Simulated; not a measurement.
# TiO2: a frozen normal mode, part 2 of 2

Aim: for TiO2, freeze in mode 4 at growing amplitude.

DFT r2SCAN+U, scalar-relativistic, plane waves, PAW. The steps go on from the part before.

### 8 x = 0.263 Å

input.yaml reads:

```yaml
crystal:
  lattice:
    - [2.6847585539, -2.6847645963, -0.0201584547]
    - [2.6847585539, 2.6847645963, -0.0201584547]
    - [-2.6485578781, 0.0, 4.8501018565]
  atoms:
    - { symbol: Ti, position: [0.1249939538, 0.8058684676, 0.2499981375] }
    - { symbol: Ti, position: [0.8750060462, 0.1941315324, 0.7500018625] }
    - { symbol: O, position: [0.3311348029, 0.1206455373, 0.6622713446] }
    - { symbol: O, position: [0.6688651971, 0.8793544627, 0.3377286554] }
    - { symbol: O, position: [0.9188708239, 0.6827628622, 0.8377290624] }
    - { symbol: O, position: [0.0811291761, 0.3172371378, 0.1622709376] }
basis:
  ecutwfc: 500
kpoints:
  mp_grid: { grid: [6, 6, 6] }
hamiltonian:
  xc: r2scan
  hubbard: { sites: [{ species: Ti, l: d, u_eff: 4.0 }] }
scf:
  occupations: { method: gaussian, width: 0.05 }
output:
  forces: true
  stress: true
  eigenvalues: true
```

On the command line:

```console
> dft run input.yaml --threads 2 --pin off --max-ram 5120MiB --backend cpu --events-out ev --progress --plain --runs-dir out
```

Standard output (excerpt; [...] marks lines left out):

```text
Warning: 2 symmetry operations that the atoms keep within the bar at which the run's group was sought (crystal.symmetry.tolerance 1.0e-5, or twice it) were not taken beside the 2 unitary ones that the detection took (of a slab, those that keep its plane). If the more symmetric cell is [...]
Warning: RAYON_NUM_THREADS=2 ignored (pool sized by the plan → 2); use --threads N
Ti: projections on atomic orbitals take those of the free atom [Ne] 3s2 3p6 3d2 4s2, of charge +0.00 (hamiltonian.pseudopotentials.projection_atoms); the dataset's partial waves leave at most 4.1e-7 of an orbital's norm unspanned inside its sphere
O: projections on atomic orbitals take those of the free atom [He] 2s2 2p4, of charge +0.00 (hamiltonian.pseudopotentials.projection_atoms); the dataset's partial waves leave at most 1.9e-8 of an orbital's norm unspanned inside its sphere
[...]
Pseudopotentials: kind: paw
Pseudopotential: Ti, paw, valence charge 12, recommended cutoff 500 eV (meta_gga), Ti.paw
[...]
k-points: 112 of 216
[...]
SCF iter   1: F=—  HF=-7286.366653 eV  |F-HF|=—  |Δ(HF+E_count)|=         —  Δρ=1.00e-1  dr2=7.34e0  dr2_τ=1.09e0  ethr=3.10e-3  ⟨swp⟩=5.6  Hψ=13662  notcnv=0
[...]
SCF iter  10: F=-7285.597080 eV  HF=-7285.597080 eV  |F-HF|=8.29e-9  |Δ(HF+E_count)|=   4.19e-8  Δρ=4.63e-6  dr2=1.59e-8  dr2_τ=1.30e-9  ethr=2.08e-10  ⟨swp⟩=10.9  Hψ=15174  notcnv=0
[...]
SCF converged after 10 iterations
Free energy (F): -7285.597080 eV
[...]
E sigma→0 (E₀):  -7285.597080 eV
Fermi energy:    8.659677 eV
[...]
--- Forces (eV/Å), atoms counted from 1 ---
  atom   1  Ti     2.01097585     1.99917397     1.54421753
  atom   2  Ti    -2.01097585    -1.99917397    -1.54421753
  atom   3  O     -0.23214017    -0.23112630    -0.18226126
  atom   4  O      0.23214017     0.23112630     0.18226126
  atom   5  O      0.67429589     0.67034271     0.54489395
  atom   6  O     -0.67429589    -0.67034271    -0.54489395
[...]
--- Stress (GPa, compression-positive) ---
        7.070674       8.444591       7.197792
        8.444590       6.965783       7.177992
        7.197784       7.177984       1.175380
  P = ⅓ Tr σ = 5.0706 GPa (50.706 kbar)
--- Band table (eV; the first three rows and the last of 112) ---
[...]
Occupation matrices written to <dir>
```

Run time: 20 s. Hardware: 2 threads of Arm Neoverse V2, shared host; peak memory 0.89 GiB.

### 9 Point x = 0.188 Å

input.yaml reads:

```yaml
crystal:
  lattice:
    - [2.6847585539, -2.6847645963, -0.0201584547]
    - [2.6847585539, 2.6847645963, -0.0201584547]
    - [-2.6485578781, 0.0, 4.8501018565]
  atoms:
    - { symbol: Ti, position: [0.1249942199, 0.8256217954, 0.2499986696] }
    - { symbol: Ti, position: [0.8750057801, 0.1743782046, 0.7500013304] }
    - { symbol: O, position: [0.331134579, 0.1093549826, 0.6622708968] }
    - { symbol: O, position: [0.668865421, 0.8906450174, 0.3377291032] }
    - { symbol: O, position: [0.9188709897, 0.6787923247, 0.837729394] }
    - { symbol: O, position: [0.0811290103, 0.3212076753, 0.162270606] }
basis:
  ecutwfc: 500
kpoints:
  mp_grid: { grid: [6, 6, 6] }
hamiltonian:
  xc: r2scan
  hubbard: { sites: [{ species: Ti, l: d, u_eff: 4.0 }] }
scf:
  occupations: { method: gaussian, width: 0.05 }
output:
  forces: true
  stress: true
  eigenvalues: true
```

On the command line:

```console
> dft run input.yaml --threads 2 --pin off --max-ram 5120MiB --backend cpu --events-out ev --progress --plain --runs-dir out
```

Standard output (excerpt; [...] marks lines left out):

```text
Warning: 2 symmetry operations that the atoms keep within the bar at which the run's group was sought (crystal.symmetry.tolerance 1.0e-5, or twice it) were not taken beside the 2 unitary ones that the detection took (of a slab, those that keep its plane). If the more symmetric cell is [...]
Warning: RAYON_NUM_THREADS=2 ignored (pool sized by the plan → 2); use --threads N
Ti: projections on atomic orbitals take those of the free atom [Ne] 3s2 3p6 3d2 4s2, of charge +0.00 (hamiltonian.pseudopotentials.projection_atoms); the dataset's partial waves leave at most 4.1e-7 of an orbital's norm unspanned inside its sphere
O: projections on atomic orbitals take those of the free atom [He] 2s2 2p4, of charge +0.00 (hamiltonian.pseudopotentials.projection_atoms); the dataset's partial waves leave at most 1.9e-8 of an orbital's norm unspanned inside its sphere
[...]
Pseudopotentials: kind: paw
Pseudopotential: Ti, paw, valence charge 12, recommended cutoff 500 eV (meta_gga), Ti.paw
[...]
k-points: 112 of 216
[...]
SCF iter   1: F=—  HF=-7286.722259 eV  |F-HF|=—  |Δ(HF+E_count)|=         —  Δρ=1.02e-1  dr2=7.68e0  dr2_τ=1.09e0  ethr=3.10e-3  ⟨swp⟩=5.5  Hψ=13618  notcnv=0
[...]
SCF iter  10: F=-7285.925015 eV  HF=-7285.925015 eV  |F-HF|=1.31e-9  |Δ(HF+E_count)|=   4.89e-8  Δρ=2.72e-6  dr2=5.52e-9  dr2_τ=5.27e-10  ethr=2.08e-10  ⟨swp⟩=10.9  Hψ=14515  notcnv=0
[...]
SCF converged after 10 iterations
Free energy (F): -7285.925015 eV
[...]
E sigma→0 (E₀):  -7285.925015 eV
Fermi energy:    8.578493 eV
[...]
--- Forces (eV/Å), atoms counted from 1 ---
  atom   1  Ti     1.10521075     1.09910686     0.79089140
  atom   2  Ti    -1.10521075    -1.09910686    -0.79089140
  atom   3  O     -0.15573213    -0.15519182    -0.12110799
  atom   4  O      0.15573213     0.15519182     0.12110799
  atom   5  O      0.23059756     0.22869297     0.27144645
  atom   6  O     -0.23059756    -0.22869297    -0.27144645
[...]
--- Stress (GPa, compression-positive) ---
        3.642495       4.303969       4.806956
        4.303968       3.573585       4.800232
        4.806961       4.800238       0.144440
  P = ⅓ Tr σ = 2.4535 GPa (24.535 kbar)
--- Band table (eV; the first three rows and the last of 112) ---
[...]
Occupation matrices written to <dir>
```

It took 22 s on 2 threads of Arm Neoverse V2, shared host; peak memory 0.89 GiB.

### 10 At x = 0.113 Å

input.yaml reads:

```yaml
crystal:
  lattice:
    - [2.6847585539, -2.6847645963, -0.0201584547]
    - [2.6847585539, 2.6847645963, -0.0201584547]
    - [-2.6485578781, 0.0, 4.8501018565]
  atoms:
    - { symbol: Ti, position: [0.124994486, 0.8453751232, 0.2499992018] }
    - { symbol: Ti, position: [0.875005514, 0.1546248768, 0.7500007982] }
    - { symbol: O, position: [0.3311343551, 0.0980644279, 0.6622704489] }
    - { symbol: O, position: [0.6688656449, 0.9019355721, 0.3377295511] }
    - { symbol: O, position: [0.9188711554, 0.6748217871, 0.8377297255] }
    - { symbol: O, position: [0.0811288446, 0.3251782129, 0.1622702745] }
basis:
  ecutwfc: 500
kpoints:
  mp_grid: { grid: [6, 6, 6] }
hamiltonian:
  xc: r2scan
  hubbard: { sites: [{ species: Ti, l: d, u_eff: 4.0 }] }
scf:
  occupations: { method: gaussian, width: 0.05 }
output:
  forces: true
  stress: true
  eigenvalues: true
```

On the command line:

```console
> dft run input.yaml --threads 2 --pin off --max-ram 5120MiB --backend cpu --events-out ev --progress --plain --runs-dir out
```

Standard output (excerpt; [...] marks lines left out):

```text
[...]
SCF converged after 10 iterations
Free energy (F): -7286.100220 eV
[...]
E sigma→0 (E₀):  -7286.100220 eV
Fermi energy:    8.511798 eV
[...]
--- Forces (eV/Å), atoms counted from 1 ---
  atom   1  Ti     0.51024146     0.50797009     0.28506823
  atom   2  Ti    -0.51024146    -0.50797009    -0.28506823
  atom   3  O     -0.08542671    -0.08542211    -0.05098619
  atom   4  O      0.08542671     0.08542211     0.05098619
  atom   5  O      0.03308026     0.03247741     0.09594721
  atom   6  O     -0.03308026    -0.03247741    -0.09594721
[...]
--- Stress (GPa, compression-positive) ---
        1.338889       1.557394       2.732460
        1.557393       1.301161       2.730776
        2.732462       2.730778      -0.089791
  P = ⅓ Tr σ = 0.8501 GPa (8.501 kbar)
--- Band table (eV; the first three rows and the last of 112) ---
[...]
Occupation matrices written to <dir>
```

It took 21 s on 2 threads of Arm Neoverse V2, shared host; peak memory 0.89 GiB.

### 11 At x = 0.037 Å

input.yaml reads:

```yaml
crystal:
  lattice:
    - [2.6847585539, -2.6847645963, -0.0201584547]
    - [2.6847585539, 2.6847645963, -0.0201584547]
    - [-2.6485578781, 0.0, 4.8501018565]
  atoms:
    - { symbol: Ti, position: [0.1249947521, 0.865128451, 0.2499997339] }
    - { symbol: Ti, position: [0.8750052479, 0.134871549, 0.7500002661] }
    - { symbol: O, position: [0.3311341312, 0.0867738732, 0.6622700011] }
    - { symbol: O, position: [0.6688658688, 0.9132261268, 0.3377299989] }
    - { symbol: O, position: [0.9188713212, 0.6708512496, 0.837730057] }
    - { symbol: O, position: [0.0811286788, 0.3291487504, 0.162269943] }
basis:
  ecutwfc: 500
kpoints:
  mp_grid: { grid: [6, 6, 6] }
hamiltonian:
  xc: r2scan
  hubbard: { sites: [{ species: Ti, l: d, u_eff: 4.0 }] }
scf:
  occupations: { method: gaussian, width: 0.05 }
output:
  forces: true
  stress: true
  eigenvalues: true
```

On the command line:

```console
> dft run input.yaml --threads 2 --pin off --max-ram 5120MiB --backend cpu --events-out ev --progress --plain --runs-dir out
```

Standard output (excerpt; [...] marks lines left out):

```text
[...]
SCF converged after 9 iterations
Free energy (F): -7286.172708 eV
[...]
E sigma→0 (E₀):  -7286.172708 eV
Fermi energy:    8.489475 eV
[...]
--- Forces (eV/Å), atoms counted from 1 ---
  atom   1  Ti     0.14146351     0.14112482     0.03111442
  atom   2  Ti    -0.14146351    -0.14112482    -0.03111442
  atom   3  O     -0.02641153    -0.02676826    -0.00448029
  atom   4  O      0.02641153     0.02676826     0.00448029
  atom   5  O     -0.00753052    -0.00751010     0.00908735
  atom   6  O      0.00753052     0.00751010    -0.00908735
[...]
--- Stress (GPa, compression-positive) ---
        0.157271       0.177455       0.883909
        0.177455       0.147216       0.883110
        0.883907       0.883109      -0.015970
  P = ⅓ Tr σ = 0.0962 GPa (0.962 kbar)
--- Band table (eV; the first three rows and the last of 112) ---
[...]
Occupation matrices written to <dir>
```

Run time: 21 s. Hardware: 2 threads of Arm Neoverse V2, shared host; peak memory 0.89 GiB.

### 12 Results of the scan

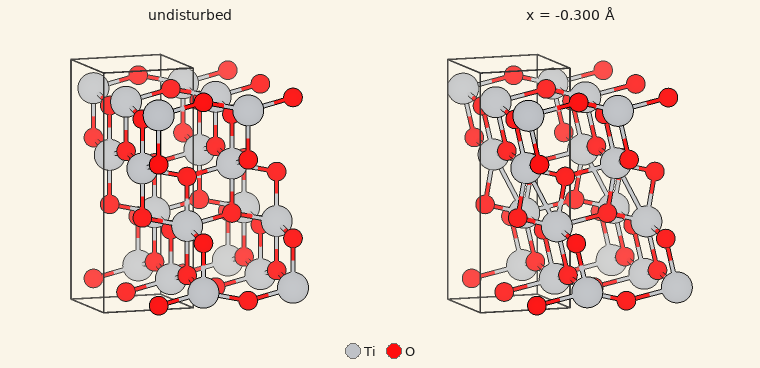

The undisturbed cell and the costliest point of the scan, at one scale, with neighbouring cells.

The scan, with free energies counted from the undisturbed cell:

```
 x (Å)  ΔE (meV/cell)  force along the mode (eV/Å)  pressure (GPa)  gap on the mesh (eV)
-0.300          823.5                        7.159             6.8                  3.52
-0.150          152.8                        2.308             1.5                  3.27
 0.000            0.0                        0.000             0.0                  3.16
 0.037            8.3                       -0.447             0.1                  3.16
 0.075           34.2                       -0.949             0.4                  3.19
 0.113           80.8                       -1.556             0.9                  3.23
 0.188          256.0                       -3.230             2.5                  3.31
 0.225          397.3                       -4.340             3.6                  3.36
 0.263          583.9                       -5.647             5.1                  3.43
```

Not run, since symmetry makes them alike: 0.300 repeats -0.300, -0.225 repeats 0.225, 0.150 repeats -0.150, -0.075 repeats 0.075. Energy, pressure and gap are the same there.

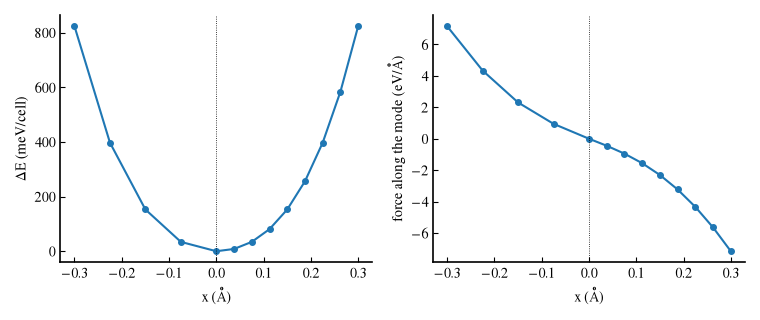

ΔE and force along the mode along the scan; points alike by symmetry are filled in.

### 13 Outcome

This closing draws on all 2 parts.

| quantity | value |
| --- | --- |
| harmonic wavenumber of the mode | 172 cm⁻¹ |
| the same from the force at an amplitude of 0.037 Å | 174 cm⁻¹ |

In words: The force at the smallest amplitude gives 174 cm⁻¹ against 172 cm⁻¹ from the phonon run, so the curve is close to a parabola there. No sampled point lies below the undisturbed cell. The gap on the mesh stays between 3.16 and 3.52 eV.
